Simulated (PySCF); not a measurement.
# GeSiH6O2 (SMILES O[SiH2][O][GeH3]) at PBE/cc-pVDZ

What is the vertical ionisation energy of GeSiH6O2 at PBE/cc-pVDZ? Input form: a Python script.

The results are computed with PySCF 2.14.0.

### Step 1. The system as given

The species is GeSiH6O2 (10 atoms), meant as a singlet with charge 0. As SMILES, `O[SiH2][O][GeH3]`. The coordinates come from a PBE0-D4/def2-TZVP relaxation. This is one conformer, not always the lowest.

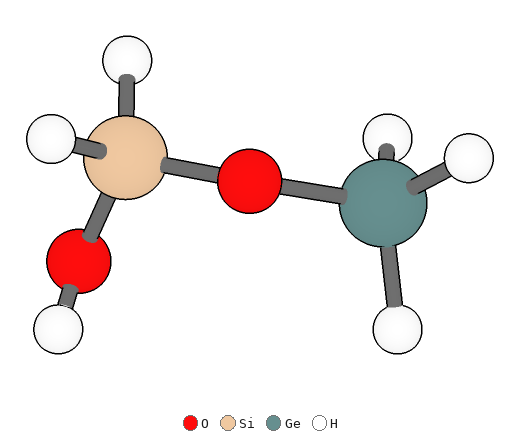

Viewed from a chosen angle; oxygen red, silicon light orange, germanium teal, hydrogen white.

### Step 2. A single-point energy at PBE/cc-pVDZ

Contents of input.py:

```python
from pyscf import gto, dft

molecule = gto.Mole()
molecule.atom = '''
O       -1.232000       1.292500      -1.194500
Si      -0.170100       1.366700       0.058000
O        0.009600      -0.059300       0.822200
Ge       0.612100      -1.651600       0.304700
H       -2.161700       1.193200      -0.985300
H        1.102700       1.790700      -0.572300
H       -0.637900       2.328200       1.086900
H       -0.584100      -2.461900      -0.216100
H        1.221900      -2.293000       1.556600
H        1.664600      -1.444700      -0.797100
'''
molecule.charge = 0
molecule.basis = 'cc-pvdz'
molecule.max_memory = 1860
molecule.spin = 0
molecule.verbose = 3
molecule.build()

mf = dft.RKS(molecule, xc='pbe')
mf.grids.level = 3
mf.conv_tol = 1e-10
mf.kernel()
if not mf.converged:
    mf = mf.newton().run(mf.mo_coeff, mf.mo_occ)

energy = mf.e_tot
print('E = %.10f Eh' % energy)
```

Launch:

```sh
$ OMP_NUM_THREADS=1 python input.py
```

Output:

```text
converged SCF energy = -2519.95663280508
E = -2519.9566328051 Eh
```

Wall time 17 s (1 thread of Arm Neoverse V1, shared host); peak memory 0.53 GiB.

### Step 3. The doublet cation at the same level

Contents of geometry.xyz:

```xyz
10

O     -1.232000     1.292500    -1.194500
Si    -0.170100     1.366700     0.058000
O      0.009600    -0.059300     0.822200
Ge     0.612100    -1.651600     0.304700
H     -2.161700     1.193200    -0.985300
H      1.102700     1.790700    -0.572300
H     -0.637900     2.328200     1.086900
H     -0.584100    -2.461900    -0.216100
H      1.221900    -2.293000     1.556600
H      1.664600    -1.444700    -0.797100
```

Contents of input.py:

```python
from pyscf import gto, dft

system = gto.M(
    atom='geometry.xyz',
    basis='cc-pvdz',
    spin=1,
    charge=1,
    verbose=4,
    max_memory=1860,
)

mf = dft.UKS(system, xc='pbe')
mf.conv_tol = 1e-10
mf.grids.level = 3
mf.kernel()
if not mf.converged:
    mf = mf.newton().run(mf.mo_coeff, mf.mo_occ)

energy = mf.e_tot
print(f'total energy: {energy:.8f} hartree')
```

Launch:

```sh
$ OMP_NUM_THREADS=1 python input.py
```

Output:

```text
PySCF version 2.14.0

[INPUT] num. atoms = 10
[INPUT] num. electrons = 67
[INPUT] charge = 1
[INPUT] spin (= nelec alpha-beta = 2S) = 1
[INPUT] symmetry False subgroup None
[INPUT] Mole.unit = angstrom
[INPUT] Symbol           X                Y                Z      unit          X                Y                Z       unit  Magmom
[INPUT]  1 O     -1.232000000000   1.292500000000  -1.194500000000 AA   -2.328142585464   2.442471016000  -2.257277855793 Bohr   0.0
[INPUT]  2 Si    -0.170100000000   1.366700000000   0.058000000000 AA   -0.321442413789   2.582688694443   0.109604115225 Bohr   0.0
[INPUT]  3 O      0.009600000000  -0.059300000000   0.822200000000 AA    0.018141370796  -0.112060759187   1.553732819617 Bohr   0.0
[INPUT]  4 Ge     0.612100000000  -1.651600000000   0.304700000000 AA    1.156701360846  -3.121071667332   0.575799550155 Bohr   0.0
[INPUT]  5 H     -2.161700000000   1.193200000000  -0.985300000000 AA   -4.085020963472   2.254821211831  -1.861947150534 Bohr   0.0
[INPUT]  6 H      1.102700000000   1.790700000000  -0.572300000000 AA    2.083800997558   3.383932571259  -1.081490261089 Bohr   0.0
[INPUT]  7 H     -0.637900000000   2.328200000000   1.086900000000 AA   -1.205456294860   4.399660363212   2.053943324790 Bohr   0.0
[INPUT]  8 H     -0.584100000000  -2.461900000000  -0.216100000000 AA   -1.103789029358  -4.652316746067  -0.408369815519 Bohr   0.0
[INPUT]  9 H      1.221900000000  -2.293000000000   1.556600000000 AA    2.309056351606  -4.333142003628   2.941547685498 Bohr   0.0
[INPUT] 10 H      1.664600000000  -1.444700000000  -0.797100000000 AA    3.145638106951  -2.730087332159  -1.506300693891 Bohr   0.0

nuclear repulsion = 360.014728788766
number of shells = 39
number of NR pGTOs = 212
number of NR cGTOs = 103
basis = cc-pvdz
ecp = {}

******** <class 'pyscf.dft.uks.UKS'> ********
method = UKS
initial guess = minao
damping factor = 0
level_shift factor = 0
DIIS = <class 'pyscf.scf.diis.CDIIS'>
diis_start_cycle = 1
diis_space = 8
diis_damp = 0
SCF conv_tol = 1e-10
SCF conv_tol_grad = None
SCF max_cycles = 50
direct_scf = True
direct_scf_tol = 1e-13
number electrons alpha = 34  beta = 33
XC library pyscf.dft.libxc version 7.0.0
    S. Lehtola, C. Steigemann, M. J.T. Oliveira, and M. A.L. Marques.,  SoftwareX 7, 1–5 (2018)
XC functionals = pbe
    J. P. Perdew, K. Burke, and M. Ernzerhof.,  Phys. Rev. Lett. 77, 3865 (1996)
    J. P. Perdew, K. Burke, and M. Ernzerhof.,  Phys. Rev. Lett. 78, 1396 (1997)
    J. P. Perdew, K. Burke, and M. Ernzerhof.,  Phys. Rev. Lett. 77, 3865 (1996)
    J. P. Perdew, K. Burke, and M. Ernzerhof.,  Phys. Rev. Lett. 78, 1396 (1997)
radial grids:
    Treutler-Ahlrichs [JCP 102, 346 (1995); DOI:10.1063/1.469408] (M4) radial grids

becke partition: Becke, JCP 88, 2547 (1988); DOI:10.1063/1.454033
pruning grids: <function nwchem_prune>
grids dens level: 3
symmetrized grids: False
atomic radii adjust function: <function treutler_atomic_radii_adjust>
small_rho_cutoff = 0
Set gradient conv threshold to 1e-05
tot grids = 126832
init E= -2519.61186213785
[... the frontier-level lines of each cycle are left out ...]

cycle= 1 E= -2519.27539354569  delta_E= 0.336  |g|= 0.818  |ddm|= 1.81
cycle= 2 E= -2514.0160260526  delta_E= 5.26  |g|=  2.8  |ddm|= 4.94
cycle= 3 E= -2519.46924668381  delta_E= -5.45  |g|= 0.487  |ddm|= 4.81
cycle= 4 E= -2519.24488356618  delta_E= 0.224  |g|= 0.803  |ddm|= 1.02
cycle= 5 E= -2519.56907109553  delta_E= -0.324  |g|= 0.153  |ddm|= 0.796
cycle= 6 E= -2519.53378498555  delta_E= 0.0353  |g|= 0.197  |ddm|= 0.773
cycle= 7 E= -2519.58836502533  delta_E= -0.0546  |g|= 0.0716  |ddm|= 0.757
cycle= 8 E= -2519.58696501621  delta_E= 0.0014  |g|= 0.103  |ddm|= 0.492
cycle= 9 E= -2519.59416841916  delta_E= -0.0072  |g|= 0.0276  |ddm|= 0.214
cycle= 10 E= -2519.59326753453  delta_E= 0.000901  |g|= 0.0377  |ddm|= 0.106
cycle= 11 E= -2519.59378814654  delta_E= -0.000521  |g|= 0.0255  |ddm|= 0.165
cycle= 12 E= -2519.59459165513  delta_E= -0.000804  |g|= 0.00688  |ddm|= 0.09
cycle= 13 E= -2519.59463677753  delta_E= -4.51e-05  |g|= 0.0038  |ddm|= 0.0109
cycle= 14 E= -2519.59463898018  delta_E= -2.2e-06  |g|= 0.00232  |ddm|= 0.00288
cycle= 15 E= -2519.59464601568  delta_E= -7.04e-06  |g|= 0.000284  |ddm|= 0.00813
cycle= 16 E= -2519.59464591912  delta_E= 9.66e-08  |g|= 0.000327  |ddm|= 0.00146
cycle= 17 E= -2519.59464607475  delta_E= -1.56e-07  |g|= 5.66e-05  |ddm|= 0.00109
cycle= 18 E= -2519.59464607336  delta_E= 1.39e-09  |g|= 6.81e-05  |ddm|= 0.000136
cycle= 19 E= -2519.59464607873  delta_E= -5.37e-09  |g|= 1.93e-05  |ddm|= 0.000129
cycle= 20 E= -2519.59464607916  delta_E= -4.26e-10  |g|= 7.92e-06  |ddm|= 4.45e-05
cycle= 21 E= -2519.59464607925  delta_E= -8.64e-11  |g|= 1.64e-06  |ddm|= 2.87e-05
Extra cycle  E= -2519.59464607904  delta_E= 2.11e-10  |g|= 1.79e-05  |ddm|= 3.6e-05
converged SCF energy = -2519.59464607904  <S^2> = 0.75254063  2S+1 = 2.002539
total energy: -2519.59464608 hartree
```

Run time: 44 s. Hardware: 1 thread of Arm Neoverse V1, shared host; peak memory 0.54 GiB.

### Step 4. Results

At PBE/cc-pVDZ:

| quantity | value |
| --- | --- |
| singlet GeSiH6O2: total energy | -2519.95663 Eh |
| singlet GeSiH6O2: dipole moment | 1.36 D |
| singlet GeSiH6O2: HOMO energy | -6.87 eV |
| singlet GeSiH6O2: LUMO energy | -0.52 eV |
| singlet GeSiH6O2: HOMO–LUMO gap | 6.34 eV |
| doublet cation: total energy | -2519.59465 Eh |
| doublet cation: HOMO energy (highest over α and β) | -12.84 eV |
| doublet cation: LUMO energy (lowest over α and β) | -12.76 eV |
| doublet cation: ⟨S²⟩ | 0.753 |
| vertical ionisation energy (to the doublet cation) | 9.850 eV |

What this shows: The vertical ionisation energy comes to 9.85 eV (227 kcal/mol). The negative HOMO energy of the first species, 6.87 eV, lies 2.98 eV below that difference.
